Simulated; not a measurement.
PtSe₂: geometry relaxation (part 1 of 2)

PtSe₂ (slab, 6 atoms in the cell), computed with DFT PBE+D3(BJ), scalar-relativistic, plane waves, PAW, no spin polarisation.

The structure derives from an entry of the Crystallography Open Database. It belongs to a series of runs on one base structure; here: clean surface, atoms relaxed. Figures and captions count atoms from 1; the log counts them from 0 in places.

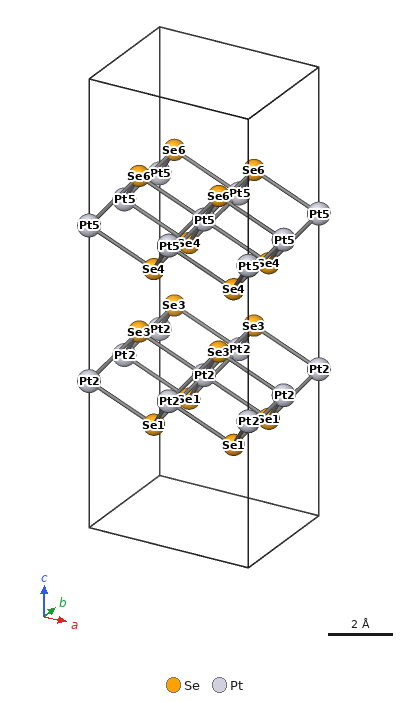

Fig. 1: The structure as given in the input (ball-and-stick view of the 2 × 2 repeat of the cell, with the vacuum cut short, seen slightly off an axis; atoms are numbered from 1 in the order of the input).

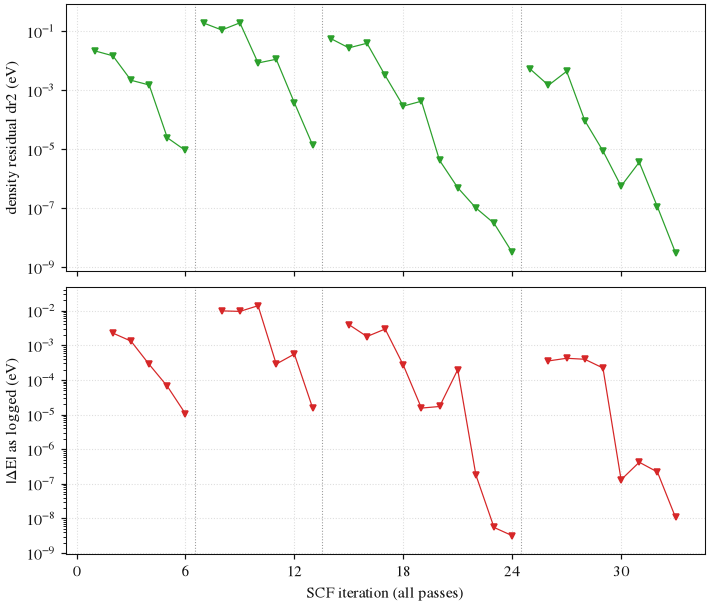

Fig. 2: Convergence of the self-consistent field: density residual dr2 and size of the energy change against the SCF iteration. The dotted lines part the SCF passes of the relaxation: geometry steps, rejected trials and re-solves on a re-selected basis. The passes take 6, 7, 11 and 9 iterations.

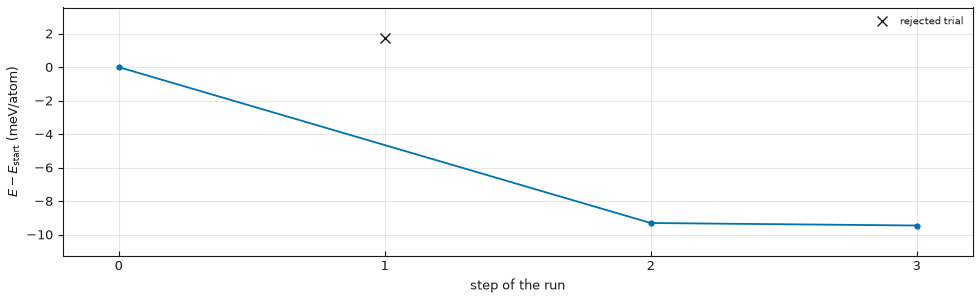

Fig. 3: Progress of the relaxation, step by step (the first geometry is step 0 here and step 1 in the log).

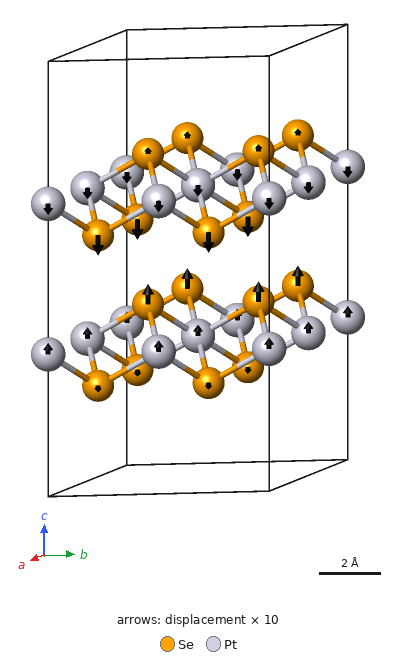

Fig. 4: The starting structure with the displacements as black arrows, magnified 10 times (ball-and-stick view of the 2 × 2 repeat of the cell, with the vacuum cut short, seen slightly off an axis). The largest moves, 0.069 Å, are those of Se3 and Se4. By element the largest moves are Se 0.069 Å, Pt 0.038 Å. The cell doesn't change. Distances before and after: Pt5–Se6 2.495 → 2.526 Å, Pt2–Se3 2.495 → 2.511 Å. After 3 geometry steps the energy has fallen by 9.5 meV per atom. The largest force component goes from 0.66 to 0.015 eV/Å. The line search rejected the trial step at point 1 (counted from 0) and went back. (Atoms are counted from 1 in the order of the input.)

The input that produced these results follows, with the program's output.

## Input
```yaml
crystal:
  lattice:
    - [3.7240006, 0.0, 0.0]
    - [-1.8620003, 3.22507913, 0.0]
    - [0.0, 0.0, 27.5929998292]
  atoms:
    - { symbol: Se, position: [0.66666667, 0.33333333, 0.3624107586] }
    - { symbol: Pt, position: [0.0, 0.0, 0.408273836] }
    - { symbol: Se, position: [0.33333333, 0.66666667, 0.4541369226] }
    - { symbol: Se, position: [0.66666667, 0.33333333, 0.5458630774] }
    - { symbol: Pt, position: [0.0, 0.0, 0.591726164] }
    - { symbol: Se, position: [0.33333333, 0.66666667, 0.6375892414] }
basis:
  ecutwfc: 420.0
  fft_grid_basis: typed
kpoints:
  mp_grid: { grid: [9, 9, 1] }
hamiltonian:
  xc: pbe
  dispersion: d3bj
  pseudopotentials: { kind: paw }
scf:
  occupations: { method: gaussian, width: 0.05 }
output:
  forces: true
  eigenvalues: true
efield:
  axis: 3
  dipole_correction: true
  ramp_width: 0.04
relax:
  adjacent_minimum: "off"
  f_tol: 0.04
  max_steps: 40
```

Command:
```bash
dft run input.yaml --threads 2 --pin off --max-ram 4423MiB --backend cpu --events-out ev --progress --plain --runs-dir out
```

## Log
```
Engine: dft, x86_64-unknown-linux-gnu
Pseudopotentials: kind: paw
Pseudopotential: Se, paw, valence charge 16, recommended cutoff 420 eV (normal), Se.paw
Pseudopotential: Pt, paw, valence charge 18, recommended cutoff 420 eV (normal), Pt.paw
Functional definition: PBE
  parameter kappa = 0.804
  parameter beta = 0.06672455060314922
  exchange = pbe_x(kappa = kappa, mu = beta*pi^2/3)
  correlation = pbe_c(beta = beta)
Crystal: 6 atoms, lattice volume = 331.397 Å³
Basis set: ecut = 420 eV, 6537 PW (Γ), exchange–correlation on 50×50×384 points (8 copies of the dense FFT grid, shifted against one another)
Bands: 60, of which v1, the nominal top of the filled ones, is band 50 counted from 1 (49 counted from 0)
Symmetry: 6 space group operations
k-points: 12 of 81 (time reversal used)
Non-local potential: Se, projectors of the file, l = 0: 2, l = 1: 2, l = 2: 3, l = 3: 1
Non-local potential: Pt, projectors of the file, l = 0: 3, l = 1: 2, l = 2: 2, l = 3: 1
PAW form: soft (Blöchl's): semilocal exchange-correlation on the pseudo side does not see the compensation charge
PAW one-centre angular grid: Se, 590 points (default); XC on 64 Gauss nodes
PAW one-centre angular grid: Pt, 590 points (default); XC on 64 Gauss nodes
Initial density: superposition of atomic densities (neutral atoms: chi_scale 0, normalization atom), corrected by the library's trained network
Initial wavefunctions: pseudopotential atomic-orbital guess
Functional: x = pbe(κ = 0.804, μ = 0.2195149727645171), c = pbe(β = 0.06672455060314922)
SCF iter   1: F=—  HF=-46926.868823 eV  |F-HF|=—  |Δ(HF+E_count)|=         —  Δρ=2.31e-3  dr2=2.18e-2  ethr=1.77e-3  p=0.000 e·Å  D=2.50e-13 V/Å  ΔV_dip=-0.00 eV  dr2_dipole=1.08e-9  V_vac-E_F(+/−)=4.65/4.65 eV  ⟨swp⟩=8.4  Hψ=2929  notcnv=0  defer=10
efield: sawtooth ramp at fractional position 0.9800 (placed from the atoms, in the widest stretch of the axis that holds none; the zero of the levels goes with the place), width 0.0400; the density the first Hamiltonian is built on has a dipole p = 0.000 e·Å; the dipole correction subtracts the counter field D = 2.50e-13 V/Å, which shifts the + side's vacuum level by -0.00 eV against the − side's; the planar-averaged density in the ramp window peaks in size at 3.6e-6 e/Å³
preconditioner: auto → Resta (q_TF=auto, 2.234 Å⁻¹)  ε∞=2.9  [insulator: Δε(μ)=0.485 eV  Ē_g=9.737 eV  σ=0.050 eV  W_gap=1.00  n_scr=72 (ndim 8)  ℏωp=13.5 eV  f_vac=0.616  D(μ)=0.00/eV (n_scr^D=0)  ε∞_Penn≈2.9  vacuum switching on, ρ_ref=6.9e-3 e/Å³]
SCF iter   2: F=—  HF=-46926.866576 eV  |F-HF|=—  |Δ(HF+E_count)|=   2.25e-3  Δρ=1.20e-3  dr2=1.48e-2  ethr=2.18e-5  p=-0.000 e·Å  D=-5.84e-6 V/Å  ΔV_dip=0.00 eV  dr2_dipole=4.14e-9  V_vac-E_F(+/−)=4.62/4.62 eV  ⟨swp⟩=2.2  Hψ=1188  notcnv=0  defer=65
SCF iter   3: F=—  HF=-46926.865255 eV  |F-HF|=—  |Δ(HF+E_count)|=   1.32e-3  Δρ=6.74e-4  dr2=2.19e-3  ethr=1.48e-5  p=0.000 e·Å  D=1.02e-6 V/Å  ΔV_dip=-0.00 eV  dr2_dipole=3.42e-9  V_vac-E_F(+/−)=4.64/4.64 eV  ⟨swp⟩=2.0  Hψ=811  notcnv=0  defer=65
SCF iter   4: F=—  HF=-46926.865536 eV  |F-HF|=—  |Δ(HF+E_count)|=   2.81e-4  Δρ=4.12e-4  dr2=1.52e-3  ethr=2.19e-6  p=-0.000 e·Å  D=-1.08e-5 V/Å  ΔV_dip=0.00 eV  dr2_dipole=3.08e-8  V_vac-E_F(+/−)=4.62/4.62 eV  ⟨swp⟩=2.1  Hψ=875  notcnv=0  defer=65
iter 5 did not close the SCF: its close was put off for the readings that it lacked (scf_convergence_deferred on its scf_iter line)
SCF iter   5: F=-46926.865474 eV  HF=-46926.865470 eV  |F-HF|=4.35e-6  |Δ(HF+E_count)|=   6.56e-5  Δρ=8.13e-5  dr2=2.47e-5  ethr=1.52e-6  p=0.000 e·Å  D=6.66e-6 V/Å  ΔV_dip=-0.00 eV  dr2_dipole=1.99e-8  V_vac-E_F(+/−)=4.63/4.63 eV  ⟨swp⟩=2.0  Hψ=775  notcnv=0  defer=65
SCF iter   6: F=-46926.865473 eV  HF=-46926.865480 eV  |F-HF|=7.91e-6  |Δ(HF+E_count)|=   1.05e-5  Δρ=3.20e-5  dr2=9.12e-6  ethr=2.47e-8  p=-0.000 e·Å  D=-7.55e-5 V/Å  ΔV_dip=0.00 eV  dr2_dipole=1.90e-6  V_vac-E_F(+/−)=4.63/4.63 eV  ⟨swp⟩=12.4  Hψ=3393  notcnv=0
SCF 1 converged in 6 iterations: F = -46926.865473 eV  dr2 = 9.12e-6
  greatest PAW one-centre occupation: 1.000 electrons in one spin orbital (limit 2), on the Pt atom at site 4 (counted from 0), in its partial waves of l = 0
relax step   1: F+E_penalty+E_count = -46926.86547257 eV  Δ(F+E_penalty+E_count) = +0.000e0 eV  max|allowed force component| = 6.625e-1 eV/Å  Δτ_max = 0.0000 Å  (6 SCF iters, dr2 threshold 4.00e-5 eV, accepted)
Initial density: handed on by an earlier stage of this run
Initial wavefunctions: those handed on with the density
iter 1 solved again at ethr=1.93e-4 eV; its pass at ethr=3.10e-3 eV (dr2=1.93e-1 eV) is discarded
SCF iter   1: F=—  HF=-46926.869445 eV  |F-HF|=—  |Δ(HF+E_count)|=         —  Δρ=1.45e-2  dr2=1.91e-1  ethr=1.93e-4  p=-0.000 e·Å  D=-7.55e-5 V/Å  ΔV_dip=0.00 eV  dr2_dipole=3.93e-6  V_vac-E_F(+/−)=4.66/4.66 eV  ⟨swp⟩=2.2  Hψ=2617  notcnv=0  defer=59
efield: sawtooth ramp at fractional position 0.9800 (handed on by an earlier solve), width 0.0400; the density the first Hamiltonian is built on has a dipole p = -0.000 e·Å; the dipole correction subtracts the counter field D = -7.55e-5 V/Å, which shifts the + side's vacuum level by +0.00 eV against the − side's; the planar-averaged density in the ramp window peaks in size at 1.5e-5 e/Å³
preconditioner: auto → Resta (q_TF=auto, 2.234 Å⁻¹)  ε∞=3.0  [insulator: Δε(μ)=0.306 eV  Ē_g=9.511 eV  σ=0.050 eV  W_gap=1.00  n_scr=72 (ndim 8)  ℏωp=13.5 eV  f_vac=0.619  D(μ)=0.00/eV (n_scr^D=0)  ε∞_Penn≈3.0  vacuum switching on, ρ_ref=6.6e-3 e/Å³]
SCF iter   2: F=—  HF=-46926.859584 eV  |F-HF|=—  |Δ(HF+E_count)|=   9.86e-3  Δρ=7.83e-3  dr2=1.11e-1  ethr=1.91e-4  p=0.000 e·Å  D=2.72e-4 V/Å  ΔV_dip=-0.01 eV  dr2_dipole=4.83e-5  V_vac-E_F(+/−)=4.72/4.73 eV  ⟨swp⟩=2.3  Hψ=901  notcnv=0  defer=59
SCF iter   3: F=—  HF=-46926.869110 eV  |F-HF|=—  |Δ(HF+E_count)|=   9.53e-3  Δρ=3.99e-3  dr2=1.94e-1  ethr=1.11e-4  p=-0.002 e·Å  D=-1.08e-3 V/Å  ΔV_dip=0.03 eV  dr2_dipole=7.73e-4  V_vac-E_F(+/−)=4.56/4.53 eV  ⟨swp⟩=2.4  Hψ=895  notcnv=0  defer=59
SCF iter   4: F=—  HF=-46926.855178 eV  |F-HF|=—  |Δ(HF+E_count)|=   1.39e-2  Δρ=8.55e-4  dr2=8.46e-3  ethr=1.11e-4  p=0.004 e·Å  D=1.93e-3 V/Å  ΔV_dip=-0.05 eV  dr2_dipole=2.48e-3  V_vac-E_F(+/−)=4.63/4.68 eV  ⟨swp⟩=2.1  Hψ=866  notcnv=0  defer=62
SCF iter   5: F=—  HF=-46926.855465 eV  |F-HF|=—  |Δ(HF+E_count)|=   2.87e-4  Δρ=5.93e-4  dr2=1.13e-2  ethr=8.46e-6  p=-0.005 e·Å  D=-2.62e-3 V/Å  ΔV_dip=0.07 eV  dr2_dipole=4.57e-3  V_vac-E_F(+/−)=4.68/4.61 eV  ⟨swp⟩=1.9  Hψ=927  notcnv=0  defer=62
SCF iter   6: F=—  HF=-46926.854907 eV  |F-HF|=—  |Δ(HF+E_count)|=   5.58e-4  Δρ=2.65e-4  dr2=3.79e-4  ethr=8.46e-6  p=0.001 e·Å  D=3.36e-4 V/Å  ΔV_dip=-0.01 eV  dr2_dipole=7.06e-5  V_vac-E_F(+/−)=4.63/4.64 eV  ⟨swp⟩=1.6  Hψ=689  notcnv=0  defer=62
SCF iter   7: F=-46926.854895 eV  HF=-46926.854891 eV  |F-HF|=3.51e-6  |Δ(HF+E_count)|=   1.59e-5  Δρ=7.84e-5  dr2=1.42e-5  ethr=2.74e-8  p=0.000 e·Å  D=3.63e-5 V/Å  ΔV_dip=-0.00 eV  dr2_dipole=6.38e-7  V_vac-E_F(+/−)=4.64/4.64 eV  ⟨swp⟩=13.6  Hψ=3702  notcnv=0
SCF 2 converged in 7 iterations: F = -46926.854895 eV  dr2 = 1.42e-5
relax step   2: F+E_penalty+E_count = -46926.85489485 eV  Δ(F+E_penalty+E_count) = +1.058e-2 eV  max|allowed force component| = 6.549e-1 eV/Å  Δτ_max = 0.1925 Å  (7 SCF iters, dr2 threshold 2.74e-5 eV, rejected (line search))
```

Timing: the PBE+D3(BJ) relaxation behind this (6 atoms in its input) took 2.2 min of wall time on 2 threads of AMD EPYC 7571, with a peak memory of 0.7 GiB. The host was shared, so the time is rough. The program was a development build.
